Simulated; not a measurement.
# SiC (P6_3mc):Hf_Si, thermodynamic levels from a 108-atom cell

Aim: at which Fermi levels does Hf_Si in SiC (P6_3mc) change its charge? The model is a cell of 108 host atoms with 1 Si taken out and 1 Hf put in.

Method: place-levels on r2SCAN runs: charge-transition levels and formation energies with image-charge correction and potential alignment at the atomic sites; PAW set soft_1.

**Measured values to reproduce.**

“Charge spill-out and work function of few-layer graphene on SiC(0001)” (2018, arxiv:1806.04908) quotes from earlier work for SiC, 6H (bulk crystal, literature): band gap (indirect gap, experimental literature value) 3.03 eV [Literature value cited in passing in the theory part; temperature and measurement method …].

This is a report of a sequence of runs, with most program output left out.

## (1) The starting structure

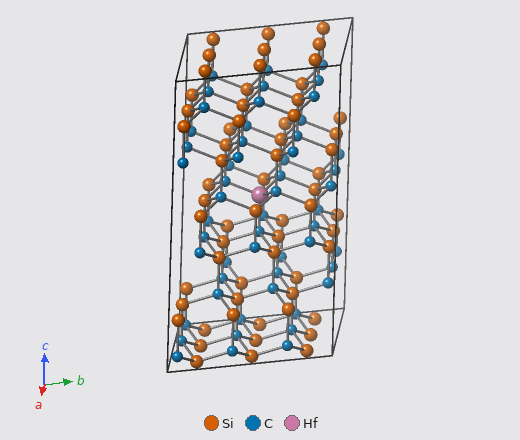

The cell as given, slightly off an axis (silicon orange, carbon blue, hafnium pink). Some periodic images of atoms are drawn too.

The cell holds 108 atoms: 53 Si, 54 C and 1 Hf. Its edges and angles: a = 9.236 Å, b = 9.236 Å, c = 15.108 Å, α = 90.0°, β = 90.0°, γ = 120.0°. It derives from SiC (space group P6_3mc). Nearest the centre at fractional (0.667, 0.667, 0.500): Hf101 at 0.00 Å, C71 at 1.89 Å, C107 at 1.89 Å, C59 at 1.89 Å, C104 at 1.89 Å, Si77 at 3.08 Å, Si53 at 3.08 Å, Si5 at 3.08 Å.

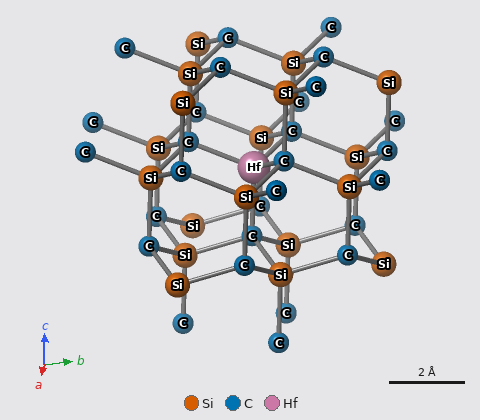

The atoms within 5 Å of the centre.

Screening for the image-charge correction: ε∞ = (7.09, 7.09, 7.35), ε0 = (10.43, 10.43, 10.95), computed on the host (DFPT, PBEsol, on the r2SCAN cell), and a cell off the functional's own equilibrium shifts the ionic part.

The cell's shortest repeat is 9.2 Å.

## (2) The runs of each charge state

A transition level is the Fermi level at which two charge states cost the same, so each charge needs its own total energy, at its own relaxed structure.

Random displacements of about 0.05 Å break the site symmetry at the start, so that the relaxation can reach a distorted minimum if there is one. Forces are taken at one point at (¼, ¼, ¼). The cell holds 1 electron more than the neutral one, with a uniform background that keeps it neutral on the whole. The electron count is odd, so at least one spin is unpaired; this run locks the moment at 1 μB.

The sampling was tested on the host first: at the k-points planned (1x1x1 shifted 0.25 0.25 0.25) its energy lies -0.041 eV an atom from the dense-mesh value, a large miss, so this sampling is coarse for the host.

One state's input; the others differ in charge, spin, start and seed, and in occupations where the table says so.

qm1_M1.relax/input.yaml

```yaml
crystal:
  lattice:
    - [9.23599493, 0.0, 0.0]
    - [-4.61799746, 7.99860624, 0.0]
    - [0.0, 0.0, 15.1078644]
  atoms:
    - { symbol: Si, position: [0.11111111, 0.22222222, 0.8329854] }
    - { symbol: Si, position: [0.22222222, 0.11111111, 0.3329854] }
[... 2 atom lines left out ...]
    - { symbol: Si, position: [0.0, 0.0, 0.49972248] }
[... 17 atom lines left out ...]
    - { symbol: C, position: [0.22222222, 0.44444444, 0.54152848] }
[... 5 atom lines left out ...]
    - { symbol: Si, position: [0.0, 0.66666667, 0.49972248] }
[... 20 atom lines left out ...]
    - { symbol: Si, position: [0.55555556, 0.44444444, 0.3329854] }
    - { symbol: Si, position: [0.55555556, 0.44444444, 0.66650102] }
[... 1 atom line left out ...]
    - { symbol: Si, position: [0.33333333, 0.33333333, 0.49972248] }
[... 5 atom lines left out ...]
    - { symbol: C, position: [0.55555556, 0.44444444, 0.54152848] }
[... 2 atom lines left out ...]
    - { symbol: Si, position: [0.55555556, 0.77777778, 0.3329854] }
    - { symbol: Si, position: [0.55555556, 0.77777778, 0.66650102] }
[... 1 atom line left out ...]
    - { symbol: Si, position: [0.33333333, 0.66666667, 0.49972248] }
[... 5 atom lines left out ...]
    - { symbol: C, position: [0.55555556, 0.77777778, 0.54152848] }
[... 5 atom lines left out ...]
    - { symbol: Si, position: [0.66666667, 0.0, 0.49972248] }
[... 5 atom lines left out ...]
    - { symbol: C, position: [0.88888889, 0.11111111, 0.54152848] }
[... 5 atom lines left out ...]
    - { symbol: Si, position: [0.66666667, 0.33333333, 0.49972248] }
[... 5 atom lines left out ...]
    - { symbol: C, position: [0.88888889, 0.44444444, 0.54152848] }
[... 2 atom lines left out ...]
    - { symbol: Si, position: [0.88888889, 0.77777778, 0.3329854] }
    - { symbol: Si, position: [0.88888889, 0.77777778, 0.66650102] }
[... 1 atom line left out ...]
    - { symbol: Hf, position: [0.66666667, 0.66666667, 0.49972248] }
[... 2 atom lines left out ...]
    - { symbol: C, position: [0.66666667, 0.66666667, 0.37436694] }
[... 2 atom lines left out ...]
    - { symbol: C, position: [0.88888889, 0.77777778, 0.54152848] }
    - { symbol: C, position: [0.77777778, 0.88888889, 0.04152848] }
  host:
    repeats: [3, 3, 1]
    atoms:
      - { symbol: Si, position: [0.33333333, 0.66666667, 0.8329854] }
      - { symbol: Si, position: [0.66666667, 0.33333333, 0.3329854] }
      # ... 10 more atoms of the perfect host
total_charge: -1
basis:
  ecutwfc: 500
  xc_grid: 2
hamiltonian:
  xc: r2scan
  pseudopotentials: { kind: paw, paw: { folder: soft_1 } }
kpoints:
  mp_grid: { grid: [1, 1, 1], shift: [0.25, 0.25, 0.25] }
magnetization:
  spin_polarized: true
  initial_magnetization: 1
  spin_locking: { lock_magnetization: hard }
scf:
  occupations: { method: fixed }
  max_iter: 60
output:
  forces: true
  charged_corrections:
    epsilon: [7.09, 7.09, 7.35]
    static_epsilon: [10.43, 10.43, 10.95]
    defect_position: [0.666667, 0.666667, 0.499722]
relax:
  f_tol: 0.02
  max_steps: 80
  random_displacement: { amplitude: 0.05, seed: 7051 }
checkpoint:
  write: "../qm1_M1.relax.run"
  compress: false
  write_wavefunctions: true
  write_every: 100000
```

On the command line:

```console
$ dft run input.yaml --threads 4 --pin off --max-ram 15073MiB --backend cpu --events-out ev --progress --plain --runs-dir out
```

Defect states can disperse in a cell of this size, so the energy is taken again at a 2×2×2 shifted mesh, on the relaxed structure.

The run of this state that the levels use, under r2SCAN:

qm1_M1.point/input.yaml

```yaml
crystal:
  checkpoint: "../qm1_M1.relax.run"
  host: checkpoint
total_charge: -1
basis:
  ecutwfc: 500
  xc_grid: 2
hamiltonian:
  xc: r2scan
  pseudopotentials: { kind: paw, paw: { folder: soft_1 } }
kpoints:
  mp_grid: { grid: [2, 2, 2], shift: [0.5, 0.5, 0.5] }
magnetization:
  spin_polarized: true
  initial_magnetization: 1
  spin_locking: { lock_magnetization: hard }
scf:
  occupations: { method: fermi_dirac, width: 0.01 }
  max_iter: 60
output:
  forces: true
  eigenvalues: true
  charged_corrections:
    epsilon: [7.09, 7.09, 7.35]
    static_epsilon: [10.43, 10.43, 10.95]
    defect_position: [0.666667, 0.666667, 0.499722]
  eigenstates: { localisation: true }
  populations: true
  efg: {}
  band_densities: [{ bands: [v1, v1] }, { bands: [c1, c1] }]
  write_density: true
  write_potential: true
  volumetric_format: npy
  elf: true
checkpoint:
  read: "../qm1_M1.relax.run"
  write: "../qm1_M1.point.run"
  compress: false
  write_wavefunctions: false
  write_every: 100000
```

Relaxations under r2SCAN at one point at (¼, ¼, ¼); times on 4 threads of Arm Neoverse V1, shared host:

| charge | moment (μB) | occupations | outcome | steps | largest displacement against the far atoms (Å) | time |
| --- | --- | --- | --- | --- | --- | --- |
| −1 | 1 | fixed | converged | 7 | 0.21 | 11 min |
| 0 | 0 | fixed | converged | 6 | 0.21 | 3.9 min |
| +1 | 1 | fixed | converged | 7 | 0.31 | 12 min |

Single points under r2SCAN at a 2×2×2 shifted mesh; times on 4 threads of Arm Neoverse V1, shared host:

| charge | moment (μB) | occupations | outcome | time |
| --- | --- | --- | --- | --- |
| −1 | 1 | fermi-dirac | converged | 12 min |
| 0 | 0 | fermi-dirac | converged | 4.4 min |
| +1 | 1 | fermi-dirac | converged | 12 min |

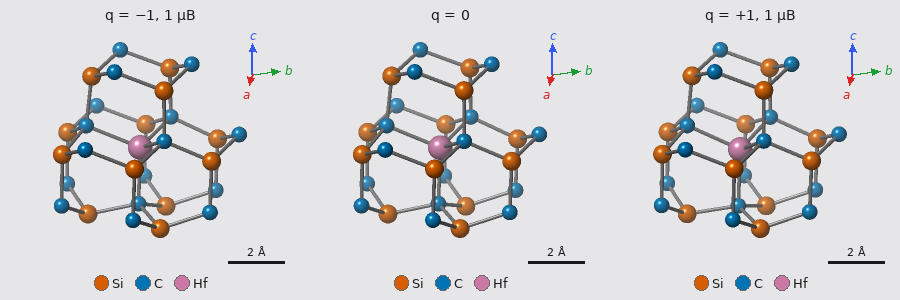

The structures near the centre after relaxation with r2SCAN, by charge.

Distances (Å) from Hf101 to the nearest atoms after relaxation with r2SCAN:

| charge | moment (μB) | 1. | 2. | 3. | 4. | 5. | 6. |
| --- | --- | --- | --- | --- | --- | --- | --- |
| −1 | 1 | C 2.07 | C 2.08 | C 2.09 | C 2.09 | Si 3.09 | Si 3.09 |
| 0 | 0 | C 2.07 | C 2.08 | C 2.08 | C 2.08 | Si 3.09 | Si 3.09 |
| +1 | 1 | C 2.07 | C 2.09 | C 2.09 | C 2.10 | Si 3.08 | Si 3.09 |

## (3) Placing the levels, r2SCAN

A charged cell interacts with its images and the background, and its potential has another zero than the host's. place-levels removes the first by a point-charge model, screened by the static dielectric constant since the ions have relaxed around the charge, and the second by comparing potentials at atoms far from the defect.

The host is a run of the defect-free crystal in the same cutoffs, grids and k-points, so that basis and sampling errors cancel in part in the differences. The host is run in a cell of 12 atoms on a matching mesh. Its band edges are searched through the zone by a band path, so the gap is smaller than, or equal to, that on the mesh. Chemical potentials are energies per atom of Si (diamond) and Hf (hcp), run with the same functional and cutoff.

levels.point.yaml

```yaml
host:
  run: host.point.run
states: [qm1_M1.point.run, q0.point.run, qp1_M1.point.run]
geometry_from:
  qm1_M1.point.run: qm1_M1.relax.run
  q0.point.run: q0.relax.run
  qp1_M1.point.run: qp1_M1.relax.run
  host.point.run: host.relax.run
chemical_potentials:
  Si:
    energy: -639.06578
    dataset: <sha256 of the dataset>
  Hf:
    energy: -15733.791958
    dataset: "<sha256 of the dataset>"
epsilon: [7.09, 7.09, 7.35]
static_epsilon: [10.43, 10.43, 10.95]
vertical:
  - { from: qm1_M1.point.run, to: qm1_M1.point_neutral.run }
  - { from: qp1_M1.point.run, to: qp1_M1.point_neutral.run }
```

On the command line:

```console
$ dft place-levels levels.point.yaml -- --threads 4 --pin off --max-ram 15073MiB
```

Elapsed: 0.52 s, on 4 threads of Arm Neoverse V1, shared host.

Levels between the charges placed, in eV above the valence top:

|  | gap (eV) | (+1/0) | (0/−1) |
| --- | --- | --- | --- |
| r2SCAN | 2.37 | -0.11 | 2.41 |

Corrections by state:

| charge | moment (μB) | image terms and alignment (eV) | band filling (eV) | ε used | over the lowest of its charge, as the program ranks them, band filling apart (eV) |
| --- | --- | --- | --- | --- | --- |
| +1 | 1.0 | 0.333 | -0.198 | principal values (10.43, 10.43, 10.95) | 0.000 |
| 0 | 0.0 | 0.000 | - | - | 0.000 |
| −1 | 1.0 | -0.149 | -0.273 | principal values (10.43, 10.43, 10.95) | 0.000 |

The charged structures listed were also run neutral, and place-levels reads from each pair, by the potential or the spins, how wide the charge is by which they differ; that can be the carrier of either run.

| charge | rms radius (Å) | spread where it is widest against the cell (Å) | wide from (Å) | reading |
| --- | --- | --- | --- | --- |
| +1 | 5.5 | 4.68 | 2.62 | wide |
| −1 | 5.6 | 2.78 | 1.39 | wide |

The neutral runs of these pairs need not share the spin of the lowest neutral state, and very wide values only mean spread over the cell.

From the program's caveats on the states, each cut to its opening words:

- charge +1 (1 μB): it parts from the run at its places by a charge that spreads by about 4.7 Å along one vector (2.6 Å or more is wide), by its potential at epsilon [7.09, 7.09, [...]
- charge +1 (1 μB): a band-filling correction moves a carrier to the host's band edge, which changes its energy by -0.198 eV
- charge +1 (1 μB): its alignment with the host at atomic sites is doubtful: the mean over the far sites moves by +0.0999 eV from their farther parts to their nearer, more than [...]
- charge +1 (1 μB): the host's ions (past the first shell or, of a walk that freed a part, those that it held) aren't shown at rest: they stand up to 0.080 Å off their sites, 2.11 [...]
- charge +1 (1 μB): its sublattices stand up to 0.0206 Å off the host's, which by the two runs' forces adds about +0.01 eV to its energy against the host's, and moves the band [...]
- charge +1 (1 μB), −1 (1 μB): flagged: stability check not made
- charge −1 (1 μB): it parts from the run at its places by a charge that spreads by about 2.8 Å along one vector (1.4 Å or more is wide), by its potential at epsilon [7.09, 7.09, [...]
- charge −1 (1 μB): a band-filling correction moves a carrier to the host's band edge, which changes its energy by -0.273 eV
- charge −1 (1 μB): its alignment with the host at atomic sites is doubtful: the mean over the far sites moves by -0.0549 eV from their farther parts to their nearer, more than [...]
- charge −1 (1 μB): the host's ions (past the first shell or, of a walk that freed a part, those that it held) aren't shown at rest: they stand up to 0.057 Å off their sites, 1.56 [...]
- charge −1 (1 μB): its sublattices stand up to 0.0132 Å off the host's, which by the two runs' forces adds about +0.01 eV to its energy against the host's, and moves the band [...]
- charge −1 (1 μB): its moments are held at its close (magnetization.spin_locking), by a field of 0.021 eV a Bohr magneton, and its energy and levels are of the state that this [...]

The host's formation energy from the elements is -0.356 eV per atom; it sets how far the chemical potentials can move.

Formation energies (eV), C-rich (Δμ(C) = 0.00 eV, Δμ(Si) = -0.71 eV, Δμ(Hf) = 0.00 eV):

| charge | Fermi level at the valence top | at the conduction bottom |
| --- | --- | --- |
| +1 | 1.31 | 3.68 |
| 0 | 1.20 | 1.20 |
| −1 | 3.61 | 1.24 |

Formation energies (eV), Si-rich (Δμ(Si) = 0.00 eV, Δμ(C) = -0.71 eV, Δμ(Hf) = 0.00 eV):

| charge | Fermi level at the valence top | at the conduction bottom |
| --- | --- | --- |
| +1 | 2.02 | 4.39 |
| 0 | 1.91 | 1.91 |
| −1 | 4.32 | 1.95 |

## (4) Effect of the sampling

The relaxations' own energies give the levels at their sampling, for comparison.

levels.relax_mesh.yaml

```yaml
host:
  run: host.relax.run
states: [qm1_M1.relax.run, q0.relax.run, qp1_M1.relax.run]
chemical_potentials:
  Si:
    energy: -639.06578
    dataset: <sha256 of the dataset>
  Hf:
    energy: -15733.791958
    dataset: "<sha256 of the dataset>"
```

On the command line:

```console
$ dft place-levels levels.relax_mesh.yaml -- --threads 4 --pin off --max-ram 15073MiB
```

Wall time 0.17 s (4 threads).

Levels between neighbouring charges, in eV above the valence top:

|  | gap (eV) | (+1/0) | (0/−1) |
| --- | --- | --- | --- |
| one point at (¼, ¼, ¼) | 2.38 | -0.07 | 2.42 |
| a 2×2×2 shifted mesh | 2.37 | -0.11 | 2.41 |

Going from one point at (¼, ¼, ¼) to a 2×2×2 shifted mesh moves formation energies against the elements by up to 0.29 eV; band-filling terms, which differ between samplings, are in these energies.

## (5) What came out

| Property | Result |
| --- | --- |
| gap of the host | 2.37 eV (r2SCAN) |
| level (plus 1/0) | 0.11 eV below the valence top (-0.31 eV above the valence top without the band-filling term) |
| level (0/minus 1) | 2.41 eV above the valence top, past the conduction bottom (2.69 eV above the valence top without the band-filling term) |
| lowest of the charges placed, just above the valence top (0.02 eV) | 0 |
| lowest of the charges placed, just below the conduction bottom (0.02 eV) | 0 |
| lowest formation energy at mid-gap of the charges run, C-rich | 1.20 eV |
| lowest formation energy at mid-gap of the charges run, Si-rich | 1.91 eV |

Of the charges placed (−1, 0 and +1), 0 is the lowest from 0.02 eV above the valence top to 0.02 eV below the conduction bottom, a gap of 2.37 eV. States placed: +1 at 1 μB; 0 at 0 μB; −1 at 1 μB. Other spin states or structures, where not listed, weren't placed. The program finds carriers beyond a band edge of the host and adds a band-filling term at charge −1 (-0.27 eV) and +1 (-0.20 eV); steps to such a charge show no bound level, and a defect level inside a band would be read the same way. Hf is taken at its element; compounds, which aren't counted here, bound the chemical potentials and would shift these formation energies. Going from one point at (¼, ¼, ¼) to a 2×2×2 shifted mesh moves formation energies against the elements by up to 0.29 eV; band-filling terms, which differ between samplings, are in these energies. The program doubts the alignment of potentials for at least one state, a sign that the cell is small. Keep in mind: r2SCAN makes the gap too small and tends to spread out bound carriers; spin–orbit coupling, which can matter with heavy atoms, is left out; force components of up to 0.35 eV/Å remain in a run at the final settings.

Comparison with the measured values:

```
                             quantity  measured           r2SCAN
band gap (least gap of the host) (eV)      3.03  2.37 (-0.66 eV)
```

Measured values from arxiv:1806.04908 (2018).

**Verdict.** The band gap is off by -0.66 eV: a clear miss. Local and semilocal functionals usually give gaps below the measured ones. Zero-point and thermal motion shift the measured gap.

[Logs are printed without paths, hosts, clocks, repeated set-up lines and the standing remarks that a program may print on its own settings, such as how far it seeks lower states.]

[Hosts, paths, dates, database ids (printed as entryN), source tags and the programs' standing remarks are cut or masked in the printed files.]

[Where a table of states has a column of steps, it counts the stored structures, which are thinned; the runs took as many ionic steps or more.]

[A defect's name tells the site on which it was built; relaxed atoms can leave that site.]

[For some hosts the program warned that the k-mesh of the response run may be too coarse for force constants and the static dielectric constant; such warnings are not shown here.]
